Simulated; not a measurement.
# Tl3S: what changed settings do

The task: vary one input for Tl3S at random, run each variation, and where one fails, undo its changes one group at a time.

Program: an electronic-structure code. Level of theory: DFT PBE, scalar-relativistic, plane waves, PAW for the reference; the trials change it, as their inputs show. These are calculated values, not measurements.

4 further runs of the same task are left out: 1 that didn't finish, 3 set aside as unsound or not needed.

### 1 The structure to begin with

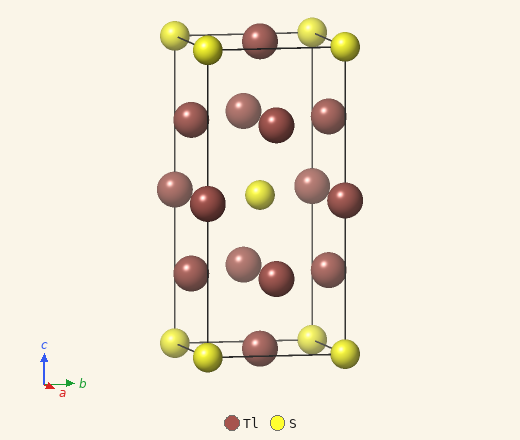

Start, viewed slightly off an axis; thallium brown, sulfur yellow. Atoms on the faces are drawn again on the opposite ones. The cell drawn here is the conventional one.

As a file:

```xyz
4
Lattice="-2.3510 2.3510 5.1428 2.3510 -2.3510 5.1428 2.3510 2.3510 -5.1428" Properties=species:S:1:pos:R:3 pbc="T T T"
Tl    0.0000    2.3510    2.5714
Tl    2.3510    0.0000    2.5714
Tl    0.0000    0.0000    5.1428
S     0.0000    0.0000    0.0000
```

The structure comes from the Materials Project (structure only); it is used as listed.

### 2 The reference input

Input file input.yaml:

```yaml
crystal:
  lattice:
    - [-2.35097, 2.35097, 5.142801]
    - [2.35097, -2.35097, 5.142801]
    - [2.35097, 2.35097, -5.142801]
  atoms:
    - { symbol: Tl, position: [0.75, 0.25, 0.5] }
    - { symbol: Tl, position: [0.25, 0.75, 0.5] }
    - { symbol: Tl, position: [0.5, 0.5, 0.0] }
    - { symbol: S, position: [0.0, 0.0, 0.0] }
basis:
  ecutwfc: 420
kpoints:
  mp_grid: { grid: [4, 4, 4] }
hamiltonian:
  xc: pbe
scf:
  occupations: { method: gaussian, width: 0.1 }
output:
  forces: true
  stress: true
  eigenvalues: true
```

Its results, from an earlier run: -8808.7247 eV/atom at zero smearing, pressure 0.08 GPa, largest force 0.000 eV/Å, no gap on the mesh, in 6 SCF cycles and 4.3 s.

These settings were drawn at random to show what each does; none of the numbers is a converged property of the crystal. Energies are extrapolated to zero smearing. Many trials also carry a cap on SCF cycles, which stays when other changes are undone.

### 3 Trial 1

Input file input.yaml:

```yaml
crystal:
  lattice:
    - [-4.4426911978, 4.4426911978, 9.7184892767]
    - [4.4426911978, -4.4426911978, 9.7184892767]
    - [4.4426911978, 4.4426911978, -9.7184892767]
  atoms:
    - { symbol: Tl, position: [0.75, 0.25, 0.5] }
    - { symbol: Tl, position: [0.25, 0.75, 0.5] }
    - { symbol: Tl, position: [0.5, 0.5, 0.0] }
    - { symbol: S, position: [0.0, 0.0, 0.0] }
basis:
  ecutwfc: "46 Ry"
kpoints:
  mp_grid: { grid: [2, 2, 2] }
hamiltonian:
  xc: pw92
  dispersion: d3bj
scf:
  occupations: { method: gaussian, width: 0.1 }
  eigensolver: { real_solve: false }
  max_iter: 15
  convergence: { dr2_threshold: "1e-17 eV" }
output:
  forces: true
  stress: true
  eigenvalues: true
```

Started as:

```sh
dft run input.yaml --threads 1 --pin off --max-ram 2048MiB --backend cpu --events-out ev --progress --plain --runs-dir out
```

Output:

```text
Warning: the engine holds no damping parameters fitted to this dispersion correction and functional, so the run takes those fitted to pbe (hamiltonian.dispersion, under Limitations)
Warning: RAYON_NUM_THREADS=1 ignored (pool sized by the plan → 1); use --threads N
Engine: dft, aarch64-unknown-linux-gnu
Pseudopotentials: kind: paw
Pseudopotential: Tl, paw, valence charge 13, recommended cutoff 420 eV (normal), Tl.paw
Pseudopotential: S, paw, valence charge 6, recommended cutoff 420 eV (normal), S.paw
Functional definition: SPW92
  exchange = slater_x
  correlation = pw_c
Crystal: 4 atoms, lattice volume = 767.275 Å³
Basis set: ecut = 625.861883657724 eV, 27347 PW (Γ)
Bands: 27, of which v1, the nominal top of the filled ones, is band 23 counted from 1 (22 counted from 0)
Symmetry: 16 space group operations
Space group: I4/mmm (ITA 139), of the structure as read, at distance tolerance 9.2e-5 Å
k-points: 4 of 8
Non-local potential: Tl, projectors of the file, l = 0: 2, l = 1: 2, l = 2: 2, l = 3: 1
Non-local potential: S, projectors of the file, l = 0: 2, l = 1: 2, l = 2: 2
PAW form: soft (Blöchl's): semilocal exchange-correlation on the pseudo side does not see the compensation charge
PAW frozen core: Tl, regenerated for the run's functional, and the local potential with it (the file was generated under x = pbe(κ = 0.804, μ = 0.2195149727645171), c = pbe(β = 0.06672455060314922))
PAW frozen core: S, regenerated for the run's functional, and the local potential with it (the file was generated under x = pbe(κ = 0.804, μ = 0.2195149727645171), c = pbe(β = 0.06672455060314922))
PAW one-centre angular grid: Tl, 590 points (default); XC on 64 Gauss nodes
PAW one-centre angular grid: S, 110 points (default); XC on 64 Gauss nodes
Initial density: superposition of atomic densities (neutral atoms: chi_scale 0, normalization atom), corrected by the library's trained network
Initial wavefunctions: pseudopotential atomic-orbital guess
Functional: x = slater, c = lda
SCF iter   1: F=—  HF=-34305.555369 eV  |F-HF|=—  |Δ(HF+E_count)|=         —  Δρ=2.04e-2  dr2=1.85e1  ethr=1.77e-3  ⟨swp⟩=4.0  Hψ=370  notcnv=0
preconditioner: auto → LDOS  [metal: Δε(μ)=0.046 eV  Ē_g=10.520 eV  σ=0.100 eV  W_gap=0.25  n_scr=68 (ndim 8)  ℏωp=8.8 eV  f_vac=0.553  D(μ)=9.55/eV (n_scr^D=36)  β→1.0]
SCF iter   2: F=—  HF=-34344.284575 eV  |F-HF|=—  |Δ(HF+E_count)|=    3.87e1  Δρ=6.33e-2  dr2=1.63e2  ethr=1.77e-3  ⟨swp⟩=5.0  Hψ=326  notcnv=0  recentre
SCF iter   3: F=—  HF=-34300.271139 eV  |F-HF|=—  |Δ(HF+E_count)|=    4.40e1  Δρ=1.00e-2  dr2=7.18e0  ethr=1.77e-3  ⟨swp⟩=4.8  Hψ=271  notcnv=0
SCF iter   4: F=—  HF=-34299.435301 eV  |F-HF|=—  |Δ(HF+E_count)|=   8.36e-1  Δρ=6.59e-3  dr2=3.39e0  ethr=1.77e-3  ⟨swp⟩=3.2  Hψ=161  notcnv=0
SCF iter   5: F=—  HF=-34299.780074 eV  |F-HF|=—  |Δ(HF+E_count)|=   3.45e-1  Δρ=9.17e-3  dr2=5.48e0  ethr=1.77e-3  ⟨swp⟩=1.8  Hψ=144  notcnv=0
SCF iter   6: F=—  HF=-34299.855517 eV  |F-HF|=—  |Δ(HF+E_count)|=   7.54e-2  Δρ=3.04e-2  dr2=4.18e1  ethr=1.77e-3  ⟨swp⟩=6.2  Hψ=644  notcnv=0  recentre
automatic band count: the SCF goes on with 31 bands, as 27 were too few: the levels above may hold too much charge
SCF iter   7: F=—  HF=-34299.651280 eV  |F-HF|=—  |Δ(HF+E_count)|=   2.04e-1  Δρ=2.40e-2  dr2=2.47e1  ethr=1.77e-3  ⟨swp⟩=1.0  Hψ=156  notcnv=0
SCF iter   8: F=—  HF=-34299.654343 eV  |F-HF|=—  |Δ(HF+E_count)|=   3.06e-3  Δρ=8.93e-3  dr2=5.00e0  ethr=1.77e-3  ⟨swp⟩=2.0  Hψ=136  notcnv=0
SCF iter   9: F=—  HF=-34301.093478 eV  |F-HF|=—  |Δ(HF+E_count)|=    1.44e0  Δρ=4.36e-2  dr2=8.99e1  ethr=1.77e-3  ⟨swp⟩=3.0  Hψ=188  notcnv=0  recentre
SCF iter  10: F=—  HF=-34299.308127 eV  |F-HF|=—  |Δ(HF+E_count)|=    1.79e0  Δρ=1.39e-3  dr2=1.17e-1  ethr=1.77e-3  ⟨swp⟩=2.2  Hψ=179  notcnv=0
SCF iter  11: F=—  HF=-34299.312281 eV  |F-HF|=—  |Δ(HF+E_count)|=   4.15e-3  Δρ=4.19e-3  dr2=5.82e-1  ethr=2.60e-4  ⟨swp⟩=1.0  Hψ=156  notcnv=0  recentre
SCF iter  12: F=—  HF=-34299.305639 eV  |F-HF|=—  |Δ(HF+E_count)|=   6.64e-3  Δρ=2.39e-3  dr2=2.81e-1  ethr=2.60e-4  ⟨swp⟩=1.0  Hψ=124  notcnv=0
SCF iter  13: F=—  HF=-34299.305557 eV  |F-HF|=—  |Δ(HF+E_count)|=   8.17e-5  Δρ=2.18e-3  dr2=2.38e-1  ethr=2.60e-4  ⟨swp⟩=4.0  Hψ=634  notcnv=0
SCF iter  14: F=—  HF=-34299.307935 eV  |F-HF|=—  |Δ(HF+E_count)|=   2.38e-3  Δρ=2.79e-3  dr2=3.84e-1  ethr=2.60e-4  ⟨swp⟩=3.2  Hψ=451  notcnv=0
SCF iter  15: F=—  HF=-34299.301841 eV  |F-HF|=—  |Δ(HF+E_count)|=   6.09e-3  Δρ=8.21e-4  dr2=3.29e-2  ethr=2.60e-4  ⟨swp⟩=3.8  Hψ=599  notcnv=0
Error: did not converge after 15 iterations: dr2 = 3.29e-2 (threshold 1.00e-17), under the density mixer `msr1`, which `scf.mixing.algorithm: auto` chose by the deck's other keys (type `scf.mixing.algorithm: msr1` to keep it); raise `scf.max_iter`, which need not help a stalled SCF, or adjust the mixing (`scf.mixing`) or, under a smearing, its width (`scf.occupations.width`, in either direction: another width is another result); this SCF holds its density and magnetisation to the symmetry operations that it keeps, and cannot end on a state that breaks one of them: if the state sought breaks one, re-run with `crystal.symmetry.detect: false`, without `crystal.symmetry.time_reversal: true`, on a non-collinear deck whose state breaks time reversal, with `crystal.symmetry.time_reversal: false` beside it (there exact exchange or a DFT+U term alone can polarise the run; a magnetic state wants starting moments), where the deck allows it (that run may end on another state, and need not converge either) — the other mixer that `auto` picks from is left to try (`scf.mixing.algorithm: broyden`); it can need more iterations, either can converge an SCF that the other leaves open, and the two can end on different states; the input reference at `scf.mixing.algorithm` says more, and from which start to try it
```

Wall time 54 s (1 thread of Arm Neoverse N1, shared host); peak memory 0.92 GiB.

The run stops unconverged after 15 SCF iterations.

### 4 Trial 1, with the structure set back

Changes to input.yaml since step 3:

```diff
@@ -2,5 +2,5 @@
   lattice:
-    - [-4.4426911978, 4.4426911978, 9.7184892767]
-    - [4.4426911978, -4.4426911978, 9.7184892767]
-    - [4.4426911978, 4.4426911978, -9.7184892767]
+    - [-2.35097, 2.35097, 5.142801]
+    - [2.35097, -2.35097, 5.142801]
+    - [2.35097, 2.35097, -5.142801]
   atoms:
```

Started as:

```sh
dft run input.yaml --threads 1 --pin off --max-ram 2048MiB --backend cpu --events-out ev --progress --plain --runs-dir out
```

Output:

```text
Warning: the engine holds no damping parameters fitted to this dispersion correction and functional, so the run takes those fitted to pbe (hamiltonian.dispersion, under Limitations)
Warning: RAYON_NUM_THREADS=1 ignored (pool sized by the plan → 1); use --threads N
Engine: dft, aarch64-unknown-linux-gnu
Pseudopotentials: kind: paw
Pseudopotential: Tl, paw, valence charge 13, recommended cutoff 420 eV (normal), Tl.paw
Pseudopotential: S, paw, valence charge 6, recommended cutoff 420 eV (normal), S.paw
Functional definition: SPW92
  exchange = slater_x
  correlation = pw_c
Crystal: 4 atoms, lattice volume = 113.698 Å³
Basis set: ecut = 625.861883657724 eV, 4069 PW (Γ)
Bands: 27, of which v1, the nominal top of the filled ones, is band 23 counted from 1 (22 counted from 0)
Symmetry: 16 space group operations
Space group: I4/mmm (ITA 139), of the structure as read, at distance tolerance 4.8e-5 Å
k-points: 4 of 8
Non-local potential: Tl, projectors of the file, l = 0: 2, l = 1: 2, l = 2: 2, l = 3: 1
Non-local potential: S, projectors of the file, l = 0: 2, l = 1: 2, l = 2: 2
PAW form: soft (Blöchl's): semilocal exchange-correlation on the pseudo side does not see the compensation charge
PAW frozen core: Tl, regenerated for the run's functional, and the local potential with it (the file was generated under x = pbe(κ = 0.804, μ = 0.2195149727645171), c = pbe(β = 0.06672455060314922))
PAW frozen core: S, regenerated for the run's functional, and the local potential with it (the file was generated under x = pbe(κ = 0.804, μ = 0.2195149727645171), c = pbe(β = 0.06672455060314922))
PAW one-centre angular grid: Tl, 590 points (default); XC on 64 Gauss nodes
PAW one-centre angular grid: S, 110 points (default); XC on 64 Gauss nodes
Initial density: superposition of atomic densities (neutral atoms: chi_scale 0, normalization atom), corrected by the library's trained network
Initial wavefunctions: pseudopotential atomic-orbital guess
Functional: x = slater, c = lda
SCF iter   1: F=—  HF=-34309.970061 eV  |F-HF|=—  |Δ(HF+E_count)|=         —  Δρ=7.19e-3  dr2=9.35e-2  ethr=1.77e-3  ⟨swp⟩=6.2  Hψ=503  notcnv=0
preconditioner: auto → Resta (q_TF=auto, 2.338 Å⁻¹)  ε∞=5.1  [insulator: Δε(μ)=0.124 eV  Ē_g=11.474 eV  σ=0.100 eV  W_gap=0.60  n_scr=30 (ndim 8)  ℏωp=23.4 eV  f_vac=0.000  D(μ)=11.79/eV (n_scr^D=154)  ε∞_Penn≈5.1]
SCF iter   2: F=—  HF=-34309.952503 eV  |F-HF|=—  |Δ(HF+E_count)|=   1.76e-2  Δρ=3.45e-3  dr2=2.60e-2  ethr=2.08e-4  ⟨swp⟩=1.0  Hψ=140  notcnv=0
preconditioner: auto → Kerker (q_TF=auto, 2.338 Å⁻¹)  [metal: Δε(μ)=0.083 eV  Ē_g=11.504 eV  σ=0.100 eV  W_gap=0.43  n_scr=30 (ndim 8)  ℏωp=23.4 eV  f_vac=0.000  D(μ)=12.20/eV (n_scr^D=170)]
SCF iter   3: F=—  HF=-34309.948946 eV  |F-HF|=—  |Δ(HF+E_count)|=   3.56e-3  Δρ=9.63e-4  dr2=2.00e-3  ethr=5.78e-5  ⟨swp⟩=1.0  Hψ=106  notcnv=0
SCF iter   4: F=—  HF=-34309.948762 eV  |F-HF|=—  |Δ(HF+E_count)|=   1.84e-4  Δρ=2.20e-4  dr2=8.59e-5  ethr=4.44e-6  ⟨swp⟩=1.0  Hψ=106  notcnv=0
SCF iter   5: F=—  HF=-34309.948751 eV  |F-HF|=—  |Δ(HF+E_count)|=   1.08e-5  Δρ=4.81e-5  dr2=3.58e-6  ethr=1.91e-7  ⟨swp⟩=2.8  Hψ=204  notcnv=0
SCF iter   6: F=—  HF=-34309.948720 eV  |F-HF|=—  |Δ(HF+E_count)|=   3.08e-5  Δρ=1.40e-5  dr2=5.21e-7  ethr=7.95e-9  ⟨swp⟩=2.5  Hψ=196  notcnv=0
SCF iter   7: F=—  HF=-34309.948720 eV  |F-HF|=—  |Δ(HF+E_count)|=   5.86e-8  Δρ=3.69e-6  dr2=2.23e-8  ethr=1.16e-9  ⟨swp⟩=2.2  Hψ=197  notcnv=0
SCF iter   8: F=—  HF=-34309.948720 eV  |F-HF|=—  |Δ(HF+E_count)|=   4.65e-9  Δρ=1.46e-6  dr2=2.61e-9  ethr=4.96e-11  ⟨swp⟩=2.2  Hψ=165  notcnv=0
SCF iter   9: F=—  HF=-34309.948720 eV  |F-HF|=—  |Δ(HF+E_count)|=  5.09e-10  Δρ=3.49e-7  dr2=2.30e-10  ethr=5.80e-12  ⟨swp⟩=2.0  Hψ=145  notcnv=0
SCF iter  10: F=—  HF=-34309.948720 eV  |F-HF|=—  |Δ(HF+E_count)|=  4.37e-11  Δρ=6.83e-8  dr2=1.21e-11  ethr=5.12e-13 (applied; sched 1.00e-12)  ⟨swp⟩=2.0  Hψ=158  notcnv=0
SCF iter  11: F=—  HF=-34309.948720 eV  |F-HF|=—  |Δ(HF+E_count)|=  1.46e-11  Δρ=2.21e-8  dr2=1.39e-12  ethr=2.70e-14 (applied; sched 1.00e-12)  ⟨swp⟩=2.0  Hψ=127  notcnv=0  defer=2
SCF iter  12: F=—  HF=-34309.948720 eV  |F-HF|=—  |Δ(HF+E_count)|=  2.18e-11  Δρ=5.79e-9  dr2=5.15e-14  ethr=3.09e-15 (applied; sched 1.00e-12)  ⟨swp⟩=2.0  Hψ=153  notcnv=0  defer=2
SCF iter  13: F=—  HF=-34309.948720 eV  |F-HF|=—  |Δ(HF+E_count)|=  1.46e-11  Δρ=1.56e-9  dr2=2.96e-15  ethr=1.00e-12  ⟨swp⟩=3.0  Hψ=369  notcnv=0
SCF iter  14: F=—  HF=-34309.948720 eV  |F-HF|=—  |Δ(HF+E_count)|=    0.00e0  Δρ=3.08e-10  dr2=1.60e-16  ethr=1.00e-12  ⟨swp⟩=1.0  Hψ=330  notcnv=0
SCF iter  15: F=—  HF=-34309.948720 eV  |F-HF|=—  |Δ(HF+E_count)|=    0.00e0  Δρ=1.04e-10  dr2=1.61e-17  ethr=1.00e-12  ⟨swp⟩=1.0  Hψ=315  notcnv=0
Error: did not converge after 15 iterations: dr2 = 1.61e-17 (threshold 1.00e-17), under the density mixer `msr1`, which `scf.mixing.algorithm: auto` chose by the deck's other keys (type `scf.mixing.algorithm: msr1` to keep it); raise `scf.max_iter`, which need not help a stalled SCF, or adjust the mixing (`scf.mixing`) or, under a smearing, its width (`scf.occupations.width`, in either direction: another width is another result); this SCF holds its density and magnetisation to the symmetry operations that it keeps, and cannot end on a state that breaks one of them: if the state sought breaks one, re-run with `crystal.symmetry.detect: false`, without `crystal.symmetry.time_reversal: true`, on a non-collinear deck whose state breaks time reversal, with `crystal.symmetry.time_reversal: false` beside it (there exact exchange or a DFT+U term alone can polarise the run; a magnetic state wants starting moments), where the deck allows it (that run may end on another state, and need not converge either) — the other mixer that `auto` picks from is left to try (`scf.mixing.algorithm: broyden`); it can need more iterations, either can converge an SCF that the other leaves open, and the two can end on different states; the input reference at `scf.mixing.algorithm` says more, and from which start to try it
```

Wall time 6.3 s (1 thread of Arm Neoverse N1, shared host); peak memory 0.34 GiB.

The run stops unconverged after 15 SCF iterations.

### 5 Trial 1, with the SCF limits set back

Changes to input.yaml since step 4:

```diff
@@ -20,4 +20,3 @@
   eigensolver: { real_solve: false }
-  max_iter: 15
-  convergence: { dr2_threshold: "1e-17 eV" }
+  max_iter: 81
 output:
```

Started as:

```sh
dft run input.yaml --threads 1 --pin off --max-ram 2048MiB --backend cpu --events-out ev --progress --plain --runs-dir out
```

Output, cut to the lines that bear on the results:

```text
Warning: the engine holds no damping parameters fitted to this dispersion correction and functional, so the run takes those fitted to pbe (hamiltonian.dispersion, under Limitations)
Warning: RAYON_NUM_THREADS=1 ignored (pool sized by the plan → 1); use --threads N
[...]
Pseudopotentials: kind: paw
Pseudopotential: Tl, paw, valence charge 13, recommended cutoff 420 eV (normal), Tl.paw
Pseudopotential: S, paw, valence charge 6, recommended cutoff 420 eV (normal), S.paw
Functional definition: SPW92
[...]
Crystal: 4 atoms, lattice volume = 113.698 Å³
Basis set: ecut = 625.861883657724 eV, 4069 PW (Γ)
Bands: 27, of which v1, the nominal top of the filled ones, is band 23 counted from 1 (22 counted from 0)
Symmetry: 16 space group operations
Space group: I4/mmm (ITA 139), of the structure as read, at distance tolerance 4.8e-5 Å
k-points: 4 of 8
[...]
SCF iter   1: F=—  HF=-34309.970061 eV  |F-HF|=—  |Δ(HF+E_count)|=         —  Δρ=7.19e-3  dr2=9.35e-2  ethr=1.77e-3  ⟨swp⟩=6.2  Hψ=503  notcnv=0
[...]
SCF iter   7: F=-34309.948720 eV  HF=-34309.948720 eV  |F-HF|=1.09e-8  |Δ(HF+E_count)|=   5.86e-8  Δρ=3.69e-6  dr2=2.23e-8  ethr=2.22e-10  ⟨swp⟩=6.2  Hψ=430  notcnv=0
the search or the solves at the SCF's close seem to have found levels that the self-consistency loop had missed (the run counts 1). By its estimate they hold under 1e-12 electrons; where the run keeps them, the occupations were computed again with them
[...]
SCF converged after 7 iterations
Free energy (F): -34309.948720 eV
[...]
E sigma→0 (E₀):  -34309.918484 eV
Entropy (-TS):   -0.060472 eV (-15.118 meV/atom)
Fermi energy:    7.873153 eV
[...]
--- Forces (eV/Å), atoms counted from 1 ---
  atom   1  Tl     0.00000000     0.00000000     0.00000000
  atom   2  Tl     0.00000000     0.00000000     0.00000000
  atom   3  Tl     0.00000000     0.00000000    -0.00000000
  atom   4  S     -0.00000000    -0.00000000    -0.00000000
[...]
--- Stress (GPa, compression-positive) ---
       -4.337923       0.000000       0.000000
        0.000000      -4.337923      -0.000000
        0.000000       0.000000      -2.869577
  P = ⅓ Tr σ = -3.8485 GPa (-38.485 kbar)
--- Band table (eV) ---
[... band rows left out ...]
[...]
```

Wall time 5.3 s (1 thread of Arm Neoverse N1, shared host); peak memory 0.37 GiB.

The run converges in 7 SCF iterations on 4 irreducible k-points: pressure -3.85 GPa, no gap on the mesh. It warns that the dispersion damping parameters are borrowed.

### 6 Trial 2

Changes to input.yaml since step 2:

```diff
@@ -10,10 +10,12 @@
     - { symbol: S, position: [0.0, 0.0, 0.0] }
+  symmetry: { detect: true }
 basis:
-  ecutwfc: 420
+  ecutwfc: 270
 kpoints:
-  mp_grid: { grid: [4, 4, 4] }
+  mp_grid: { grid: [1, 1, 1], shift: [0.5, 0.5, 0] }
 hamiltonian:
-  xc: pbe
+  xc: lda
+  hubbard: { sites: [{ species: S, l: p, u_eff: 1.4 }] }
 scf:
-  occupations: { method: gaussian, width: 0.1 }
+  occupations: { method: cold, width: 0.011 }
 output:
```

Started as:

```sh
dft run input.yaml --threads 1 --pin off --max-ram 2048MiB --backend cpu --events-out ev --progress --plain --runs-dir out
```

Output, cut to the lines that bear on the results:

```text
Warning: basis.ecutwfc = 270 eV is below the records' recommended 420 eV, and the density's cutoff is lower with it unless basis.ecutrho_ratio is high enough to keep the records' density cutoff: compare with a run at a higher cutoff
Warning: RAYON_NUM_THREADS=1 ignored (pool sized by the plan → 1); use --threads N
Tl: projections on atomic orbitals take those of the free atom [Xe 4f14] 5d10 6s2 6p1, of charge +0.00 (hamiltonian.pseudopotentials.projection_atoms); the dataset's partial waves leave at most 3.0e-5 of an orbital's norm unspanned inside its sphere
S: projections on atomic orbitals take those of the free atom [Ne] 3s2 3p4, of charge +0.00 (hamiltonian.pseudopotentials.projection_atoms); the dataset's partial waves leave at most 1.6e-7 of an orbital's norm unspanned inside its sphere
[...]
Pseudopotentials: kind: paw
Pseudopotential: Tl, paw, valence charge 13, recommended cutoff 420 eV (normal), Tl.paw
Pseudopotential: S, paw, valence charge 6, recommended cutoff 420 eV (normal), S.paw
[...]
SCF iter   9: F=-34310.988962 eV  HF=-34310.988962 eV  |F-HF|=4.90e-8  |Δ(HF+E_count)|=   6.78e-8  S|Δr|=    0.00e0  Δρ=4.19e-6  dr2=6.75e-8  ethr=2.22e-10  ⟨swp⟩=4.0  Hψ=83  notcnv=0
[...]
SCF converged after 9 iterations
Stability not checked: this state was not tested for a lower state beside it, because cold or Methfessel-Paxton smearing, or corrected tetrahedra, fill the levels in a way that the test cannot read (fill_not_monotonic; see scf.lower_state_search)
Free energy (F): -34310.988962 eV
[...]
E sigma→0 (E₀):  -34310.987759 eV
Entropy (-TS):   -0.003610 eV (-0.903 meV/atom)
Fermi energy:    7.505742 eV
[...]
--- Forces (eV/Å), atoms counted from 1 ---
  atom   1  Tl    -0.00000000     0.00000000     0.00000000
  atom   2  Tl    -0.00000000     0.00000000     0.00000000
  atom   3  Tl    -0.00000000     0.00000000     0.00000000
  atom   4  S      0.00000000     0.00000000     0.00000000
[...]
--- Stress (GPa, compression-positive) ---
       -8.531242       3.415550       0.000000
        3.415550      -8.531242       0.000000
        0.000000       0.000000      -8.451213
  P = ⅓ Tr σ = -8.5046 GPa (-85.046 kbar)
--- Band table (eV) ---
[... band rows left out ...]
Occupation matrices written to <dir>
```

Run time: 2 s. Hardware: 1 thread of Arm Neoverse N1, shared host; peak memory 0.29 GiB.

The run converges in 9 SCF iterations on 1 irreducible k-points: pressure -8.50 GPa, no gap on the mesh. It warns that the cutoff lies under the recommended one. Under a U the state reached may not be the lowest.

(Continued in part 2 of 2.)
